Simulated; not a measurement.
# CH₄Ge (singlet): one geometry, many settings

What do other methods and options give for CH₄Ge (singlet) at this geometry, and how long do they take?

Computed with an electronic-structure code, Gaussian basis. Level: the settings change from run to run.

9 further runs of the same task are left out: 1 for a mislabelled method, 2 that didn't finish, 6 set aside as unsound or not needed.

## Step 1: The geometry

The geometry is a PBE0/def2-TZVP stationary point (not a proven minimum). No spin-orbit coupling is included. The filled d shell of Ge may be among the frozen orbitals whatever the setting's name suggests; the logs give the count.

6 atoms, charge 0, spin multiplicity 1.

Atoms are counted from 1 here; the program's logs count them from 0.

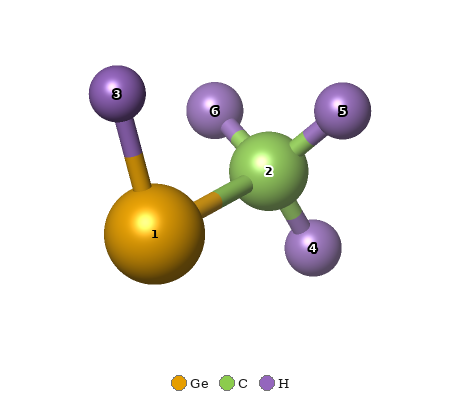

The structure; germanium amber, carbon green, hydrogen purple; atoms are numbered from 1 in the order of the file.

Coordinates:

| atom | x (Å) | y (Å) | z (Å) |
| --- | --- | --- | --- |
| Ge1 | 0.0000 | -0.0285 | 0.3488 |
| C2 | 0.0000 | 0.0248 | -1.6402 |
| H3 | 0.0000 | 1.5666 | 0.4808 |
| H4 | 0.0000 | -0.9687 | -2.0883 |
| H5 | 0.8762 | 0.5814 | -1.9908 |
| H6 | -0.8762 | 0.5814 | -1.9908 |

## Step 2: HF/def2-mTZVP

in.yaml

```yaml
crystal:
  periodic: [false, false, false]
  atoms:
    - {symbol: Ge, position_ang: [0.000000, -0.028531, 0.348760]}
    - {symbol: C, position_ang: [0.000000, 0.024796, -1.640235]}
    - {symbol: H, position_ang: [0.000000, 1.566562, 0.480764]}
    - {symbol: H, position_ang: [0.000000, -0.968678, -2.088296]}
    - {symbol: H, position_ang: [0.876161, 0.581392, -1.990831]}
    - {symbol: H, position_ang: [-0.876161, 0.581392, -1.990831]}
basis:
  gaussian: {orbitals: def2-mTZVP}
magnetization: {spin_polarized: false}
hamiltonian: {xc: hf}
output: {forces: true, orbitals: {seedname: orbitals}}
```

Launch:

```
$ dft run in.yaml --threads 1 --pin off --events-out ev --progress --plain --max-ram 2176MiB
```

Standard output:

```text
Functional definition: HF
  name "HF"
  cite "Fock, Z. Phys. 61, 126 (1930) doi:10.1007/BF01340294"
  parent pbe
  exchange = exact_x
  correlation = 0
659 factors; integrals over basis functions are off by at most 1.1e-3 eV
mean field evaluation 1: about -57564.4508 eV, gradient 2.6e1 eV
mean field evaluation 2: about -57564.4510 eV, gradient 2.6e1 eV
mean field evaluation 4: about -57566.2865 eV, gradient 2.3e0 eV
mean field evaluation 8: about -57566.3168 eV, gradient 3.2e-4 eV
mean field -57566.31680423 eV, -2115.5231227044 hartree, gradient 1.3e-5 eV, S^2 0.000000; 0 other end points of the search recorded, 0 dependent functions left out
the calculation of the forces begins
reference -57566.31680423 eV, -2115.5231227044 hartree; 21, 21 occupied and 46, 46 virtual orbitals, 659 factors
Total energy: -57566.31680423 eV, -2115.5231227044 hartree
Atom 0 at     0.000000    -0.028531     0.348760 Å, force    -0.000000     0.212035     0.117118 eV/Å
Atom 1 at     0.000000     0.024796    -1.640235 Å, force     0.000000     0.033311    -0.318940 eV/Å
Atom 2 at     0.000000     1.566562     0.480764 Å, force     0.000000    -0.144988     0.087465 eV/Å
Atom 3 at     0.000000    -0.968678    -2.088296 Å, force    -0.000000     0.317593     0.047615 eV/Å
Atom 4 at     0.876161     0.581392    -1.990831 Å, force    -0.235813    -0.208976     0.033371 eV/Å
Atom 5 at    -0.876161     0.581392    -1.990831 Å, force     0.235813    -0.208976     0.033371 eV/Å
Dipole moment:    -0.000000    -0.000026    -0.149145 e Å
```

It took 0.84 s on 1 thread of Arm Neoverse V1, shared host.

## Step 3: BCCD(T) on RHF/cc-pVDZ

Edit in.yaml of step 2 so:

```diff
@@ -10,5 +10,5 @@
 basis:
-  gaussian: {orbitals: def2-mTZVP}
+  gaussian: {orbitals: cc-pVDZ}
 magnetization: {spin_polarized: false}
-hamiltonian: {xc: hf}
-output: {forces: true, orbitals: {seedname: orbitals}}
+correlation: {method: bccd_t, electrons: valence}
+scf: {omitted_lower_state_checks: [cluster_reference]}
```

The command is unchanged.

Standard output:

```text
Functional definition: HF
  name "HF"
  cite "Fock, Z. Phys. 61, 126 (1930) doi:10.1007/BF01340294"
  parent pbe
  exchange = exact_x
  correlation = 0
these checks for a lower state are left out or cut short: cluster_reference
632 factors; integrals over basis functions are off by at most 1.1e-3 eV
mean field evaluation 1: about -57563.9214 eV, gradient 2.2e1 eV
mean field evaluation 2: about -57563.9228 eV, gradient 2.2e1 eV
mean field evaluation 4: about -57565.3381 eV, gradient 2.0e0 eV
mean field evaluation 8: about -57565.3623 eV, gradient 6.1e-3 eV
mean field -57565.36227588 eV, -2115.4880444347 hartree, gradient 1.8e-6 eV, S^2 0.000000; 0 other end points of the search recorded, 0 dependent functions left out; unrestricted orbitals would lower it
10 core orbitals not correlated: weight in the atoms' cores, before any rotation towards them, 1.000 or more for the frozen orbitals, at most 0.000 for the correlated occupied ones
reference -57565.36227588 eV, -2115.4880444347 hartree; 11, 11 occupied and 40, 40 virtual orbitals, 632 factors
second order -6.71134938 eV of doubles, -0.00000000 eV of singles
cycle   1  -7.39525718 eV  change   -6.8e-1 eV  update   7.2e-2
cycle   2  -7.68175902 eV  change   -2.9e-1 eV  update   2.7e-2
cycle   3  -7.71104966 eV  change   -2.9e-2 eV  update   1.0e-2
cycle   4  -7.70942838 eV  change    1.6e-3 eV  update   3.7e-3
cycle   5  -7.70870021 eV  change    7.3e-4 eV  update   1.1e-3
cycle   6  -7.70854164 eV  change    1.6e-4 eV  update   4.0e-4
cycle   7  -7.70853391 eV  change    7.7e-6 eV  update   1.2e-4
cycle   8  -7.70857524 eV  change   -4.1e-5 eV  update   3.8e-5
cycle   9  -7.70857941 eV  change   -4.2e-6 eV  update   1.3e-5
perturbative correction -0.22973143 eV, -0.0084424744 hartree
Total energy: -57573.30058673 eV, -2115.7797719774 hartree
Checks for a lower state left out: cluster_reference
```

Run time: 1.5 s. Hardware: 1 thread of Arm Neoverse V1, shared host.

From the report: correlation -7.9383 eV; largest double amplitude 0.09.

## Step 4: MP2 on UHF/def2-SVP

Edit in.yaml of step 3 so:

```diff
@@ -10,5 +10,5 @@
 basis:
-  gaussian: {orbitals: cc-pVDZ}
-magnetization: {spin_polarized: false}
-correlation: {method: bccd_t, electrons: valence}
-scf: {omitted_lower_state_checks: [cluster_reference]}
+  gaussian: {orbitals: def2-SVP}
+magnetization: {spin_polarized: true, initial_magnetization: 0}
+correlation: {method: mp2, electrons: outside_noble_gas}
+output: {forces: true}
```

The command is unchanged.

Standard output:

```text
Functional definition: HF
  name "HF"
  cite "Fock, Z. Phys. 61, 126 (1930) doi:10.1007/BF01340294"
  parent pbe
  exchange = exact_x
  correlation = 0
671 factors; integrals over basis functions are off by at most 1.4e-3 eV
mean field evaluation 1: about -57556.7899 eV, gradient 1.5e1 eV
mean field evaluation 2: about -57556.7909 eV, gradient 1.5e1 eV
mean field evaluation 4: about -57558.2198 eV, gradient 1.5e0 eV
mean field evaluation 8: about -57558.2429 eV, gradient 2.4e-2 eV
mean field evaluation 16: about -57558.2739 eV, gradient 5.9e-2 eV
mean field evaluation 32: about -57558.2730 eV, gradient 7.2e-2 eV
mean field -57558.27400242 eV, -2115.2275551894 hartree, gradient 5.1e-6 eV, S^2 0.239685; 4 other end points of the search recorded, 0 dependent functions left out
15 core orbitals not correlated: weight in the atoms' cores, before any rotation towards them, 0.999 or more for the frozen orbitals, at most 0.000 for the correlated occupied ones
reference -57558.27400242 eV, -2115.2275551894 hartree; 6, 6 occupied and 45, 45 virtual orbitals, 671 factors
second order -6.06079970 eV of doubles, -0.00000000 eV of singles
the calculation of the forces begins
Total energy: -57564.33480212 eV, -2115.4502854704 hartree
Atom 0 at     0.000000    -0.028531     0.348760 Å, force    -0.000000    -0.000274     0.249527 eV/Å
Atom 1 at     0.000000     0.024796    -1.640235 Å, force     0.000000     0.058773     0.161823 eV/Å
Atom 2 at     0.000000     1.566562     0.480764 Å, force    -0.000000    -0.077504    -0.084791 eV/Å
Atom 3 at     0.000000    -0.968678    -2.088296 Å, force    -0.000000    -0.246700    -0.114992 eV/Å
Atom 4 at     0.876161     0.581392    -1.990831 Å, force     0.209276     0.132852    -0.105783 eV/Å
Atom 5 at    -0.876161     0.581392    -1.990831 Å, force    -0.209276     0.132852    -0.105783 eV/Å
Dipole moment:     0.000000     0.049392    -0.197603 e Å
```

Wall time 2.8 s (1 thread of Arm Neoverse V1, shared host).

From the report: ⟨S²⟩ of the determinant 0.240 (pure singlet: 0.00).

## Step 5: BCCD(T) on UHF/cc-pVDZ

Edit in.yaml of step 4 so:

```diff
@@ -10,5 +10,4 @@
 basis:
-  gaussian: {orbitals: def2-SVP}
+  gaussian: {orbitals: cc-pVDZ}
 magnetization: {spin_polarized: true, initial_magnetization: 0}
-correlation: {method: mp2, electrons: outside_noble_gas}
-output: {forces: true}
+correlation: {method: bccd_t, electrons: outside_noble_gas}
```

The command is unchanged.

Standard output:

```text
Functional definition: HF
  name "HF"
  cite "Fock, Z. Phys. 61, 126 (1930) doi:10.1007/BF01340294"
  parent pbe
  exchange = exact_x
  correlation = 0
632 factors; integrals over basis functions are off by at most 1.1e-3 eV
mean field evaluation 1: about -57563.9214 eV, gradient 1.5e1 eV
mean field evaluation 2: about -57563.9228 eV, gradient 1.5e1 eV
mean field evaluation 4: about -57565.3382 eV, gradient 1.4e0 eV
mean field evaluation 8: about -57565.3623 eV, gradient 4.3e-3 eV
mean field evaluation 16: about -57565.3920 eV, gradient 2.0e-6 eV
mean field evaluation 32: about -57563.9214 eV, gradient 1.5e1 eV
mean field evaluation 64: about -57564.0882 eV, gradient 1.8e0 eV
mean field evaluation 96: about -57563.7384 eV, gradient 3.0e-1 eV
mean field -57565.39203392 eV, -2115.4891380222 hartree, gradient 7.9e-6 eV, S^2 0.235281; 6 other end points of the search recorded, 0 dependent functions left out
determinant -57565.39203392 eV, -2115.4891380222 hartree, with singles and doubles -57572.57535366 eV, -2115.7531201540 hartree
determinant -57563.74148780 eV, -2115.4284815714 hartree, with singles and doubles -57570.77075104 eV, -2115.6868022307 hartree
15 core orbitals not correlated: weight in the atoms' cores, before any rotation towards them, 0.999 or more for the frozen orbitals, at most 0.000 for the correlated occupied ones
reference -57565.39203392 eV, -2115.4891380222 hartree; 6, 6 occupied and 40, 40 virtual orbitals, 632 factors
second order -6.07266540 eV of doubles, -0.00000000 eV of singles
cycle   1  -7.21727244 eV  change   -3.4e-2 eV  update   2.2e-2
cycle   2  -7.19838498 eV  change    1.9e-2 eV  update   1.2e-2
cycle   3  -7.18925855 eV  change    9.1e-3 eV  update   7.8e-3
cycle   4  -7.18983356 eV  change   -5.8e-4 eV  update   5.4e-3
cycle   5  -7.19212320 eV  change   -2.3e-3 eV  update   3.6e-3
cycle   6  -7.19194383 eV  change    1.8e-4 eV  update   1.9e-3
cycle   7  -7.19203949 eV  change   -9.6e-5 eV  update   7.2e-4
cycle   8  -7.19200581 eV  change    3.4e-5 eV  update   2.2e-4
cycle   9  -7.19201096 eV  change   -5.1e-6 eV  update   6.3e-5
cycle  10  -7.19200741 eV  change    3.5e-6 eV  update   2.1e-5
cycle  11  -7.19200102 eV  change    6.4e-6 eV  update   8.7e-6
perturbative correction -0.19611284 eV, -0.0072070141 hartree
Total energy: -57572.78014778 eV, -2115.7606461989 hartree
```

Run time: 6 s. Hardware: 1 thread of Arm Neoverse V1, shared host.

From the report: ⟨S²⟩ of the determinant 0.235 (pure singlet: 0.00); correlation -7.3881 eV; largest double amplitude 0.09.

## Step 6: BCCD on UHF/cc-pVDZ

Edit in.yaml of step 5 so:

```diff
@@ -12,2 +12,3 @@
 magnetization: {spin_polarized: true, initial_magnetization: 0}
-correlation: {method: bccd_t, electrons: outside_noble_gas}
+correlation: {method: bccd, electrons: outside_noble_gas}
+output: {forces: true}
```

Same command.

Standard output:

```text
Functional definition: HF
  name "HF"
  cite "Fock, Z. Phys. 61, 126 (1930) doi:10.1007/BF01340294"
  parent pbe
  exchange = exact_x
  correlation = 0
632 factors; integrals over basis functions are off by at most 1.1e-3 eV
mean field evaluation 1: about -57563.9214 eV, gradient 1.5e1 eV
mean field evaluation 2: about -57563.9228 eV, gradient 1.5e1 eV
mean field evaluation 4: about -57565.3382 eV, gradient 1.4e0 eV
mean field evaluation 8: about -57565.3623 eV, gradient 4.3e-3 eV
mean field evaluation 16: about -57565.3920 eV, gradient 2.0e-6 eV
mean field evaluation 32: about -57563.9214 eV, gradient 1.5e1 eV
mean field evaluation 64: about -57564.0882 eV, gradient 1.8e0 eV
mean field evaluation 96: about -57563.7384 eV, gradient 3.0e-1 eV
mean field -57565.39203392 eV, -2115.4891380222 hartree, gradient 7.9e-6 eV, S^2 0.235281; 6 other end points of the search recorded, 0 dependent functions left out
determinant -57565.39203392 eV, -2115.4891380222 hartree, with singles and doubles -57572.57535366 eV, -2115.7531201540 hartree
determinant -57563.74148780 eV, -2115.4284815714 hartree, with singles and doubles -57570.77075104 eV, -2115.6868022307 hartree
15 core orbitals not correlated: weight in the atoms' cores, before any rotation towards them, 0.999 or more for the frozen orbitals, at most 0.000 for the correlated occupied ones
reference -57565.39203392 eV, -2115.4891380222 hartree; 6, 6 occupied and 40, 40 virtual orbitals, 632 factors
second order -6.07266540 eV of doubles, -0.00000000 eV of singles
cycle   1  -7.21727244 eV  change   -3.4e-2 eV  update   2.2e-2
cycle   2  -7.19838498 eV  change    1.9e-2 eV  update   1.2e-2
cycle   3  -7.18925855 eV  change    9.1e-3 eV  update   7.8e-3
cycle   4  -7.18983356 eV  change   -5.8e-4 eV  update   5.4e-3
cycle   5  -7.19212320 eV  change   -2.3e-3 eV  update   3.6e-3
cycle   6  -7.19194383 eV  change    1.8e-4 eV  update   1.9e-3
cycle   7  -7.19203949 eV  change   -9.6e-5 eV  update   7.2e-4
cycle   8  -7.19200581 eV  change    3.4e-5 eV  update   2.2e-4
cycle   9  -7.19201096 eV  change   -5.1e-6 eV  update   6.3e-5
cycle  10  -7.19200741 eV  change    3.5e-6 eV  update   2.1e-5
cycle  11  -7.19200102 eV  change    6.4e-6 eV  update   8.7e-6
cycle  12  -7.19200257 eV  change   -1.6e-6 eV  update   3.4e-6
cycle  13  -7.19200366 eV  change   -1.1e-6 eV  update   1.5e-6
cycle  14  -7.19200390 eV  change   -2.4e-7 eV  update   7.8e-7
cycle  15  -7.19200378 eV  change    1.2e-7 eV  update   3.9e-7
the calculation of the forces begins
Total energy: -57572.58403769 eV, -2115.7534392861 hartree
Atom 0 at     0.000000    -0.028531     0.348760 Å, force    -0.000000    -0.010502     0.348066 eV/Å
Atom 1 at     0.000000     0.024796    -1.640235 Å, force     0.000000    -0.010642     0.138148 eV/Å
Atom 2 at     0.000000     1.566562     0.480764 Å, force     0.000000     0.034711     0.033937 eV/Å
Atom 3 at     0.000000    -0.968678    -2.088296 Å, force    -0.000000    -0.421271    -0.228571 eV/Å
Atom 4 at     0.876161     0.581392    -1.990831 Å, force     0.366423     0.203852    -0.145790 eV/Å
Atom 5 at    -0.876161     0.581392    -1.990831 Å, force    -0.366423     0.203852    -0.145790 eV/Å
Dipole moment:     0.000000    -0.004259    -0.149648 e Å
```

Run time: 11 s. Hardware: 1 thread of Arm Neoverse V1, shared host; peak memory 0.27 GiB.

From the report: ⟨S²⟩ of the determinant 0.235 (pure singlet: 0.00); correlation -7.1920 eV; largest double amplitude 0.09.

(Part 1 of 2 ends here.)
